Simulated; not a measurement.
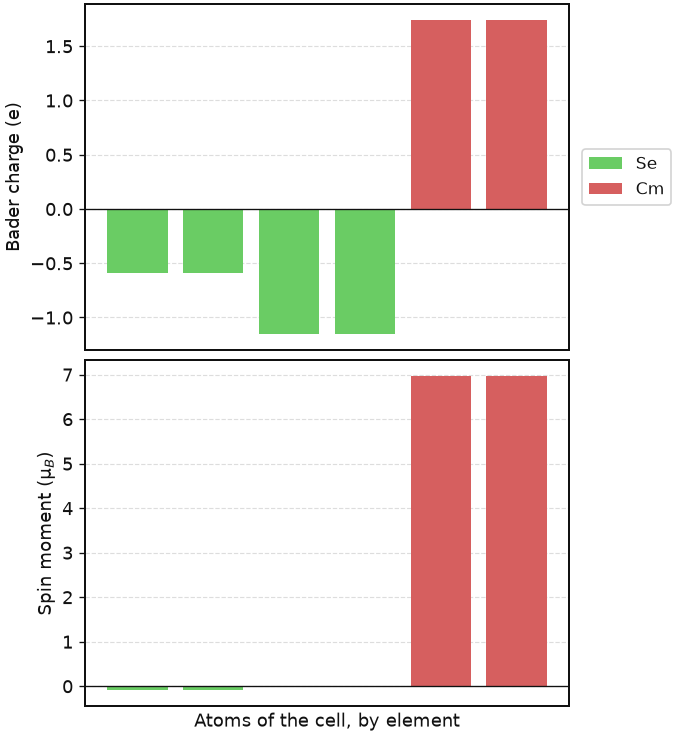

Figure made from data computed with an electronic-structure code.

Bader charges of the atoms (positive: electrons lost), with their spin moments below.

Input of the run:

```
crystal:
  lattice:
    - [4.04826247, 0.0, 0.0]
    - [0.0, 4.04826247, 0.0]
    - [0.0, 0.0, 8.27146207]
  atoms:
    - { symbol: Se, position: [0.0, 0.0, 0.0] }
    - { symbol: Se, position: [0.5, 0.5, 0.0] }
    - { symbol: Se, position: [0.5, 0.0, 0.63] }
    - { symbol: Se, position: [0.0, 0.5, 0.37] }
    - { symbol: Cm, position: [0.5, 0.0, 0.27], spin: 6.82 }
    - { symbol: Cm, position: [0.0, 0.5, 0.73], spin: 6.82 }
kpoints:
  mp_grid: { grid: [3, 3, 1], shift: [0, 0, 0] }
magnetization:
  spin_polarized: true
scf:
  occupations: { method: fermi_dirac, width: 0.059 }
hamiltonian:
  pseudopotentials: { kind: paw }
  xc: hse06
basis:
  ecutwfc: 420
  fft_grid_basis: typed
output:
  forces: true
  stress: true
  eigenvalues: true
  bader: true
  populations: true
  elf: true
  write_potential: true
  volumetric_format: npy
  dos:
    e_range: [-12, 8]
    de: 0.05
    projected: { site_lists: { Cm: [Cm], Se: [Se] } }
    method: { smearing: { sigma: 0.1, scheme: gaussian } }
```

> What are the charges by element?

The Bader charges are Cm +1.74 e and Se from −1.15 to −0.59 e. Electrons move from Cm to Se, 3.5 e a cell.

> Which atoms carry the moments, and how are they ordered?

The largest moments sit on Cm, up to 7.0 μB, all parallel; the cell's net moment is 13.8 μB.

> Are all Se atoms alike?

The charges of the Se atoms differ by up to 0.57 e, so they sit on unlike sites.

The run may have settled in a state above the lowest, so this need not be the ground state. Spin-orbit coupling is left out, which matters for Cm.

The run behind this (6 atoms in its input) took 72 s on 2 threads (processor not recorded). The program was a development build.
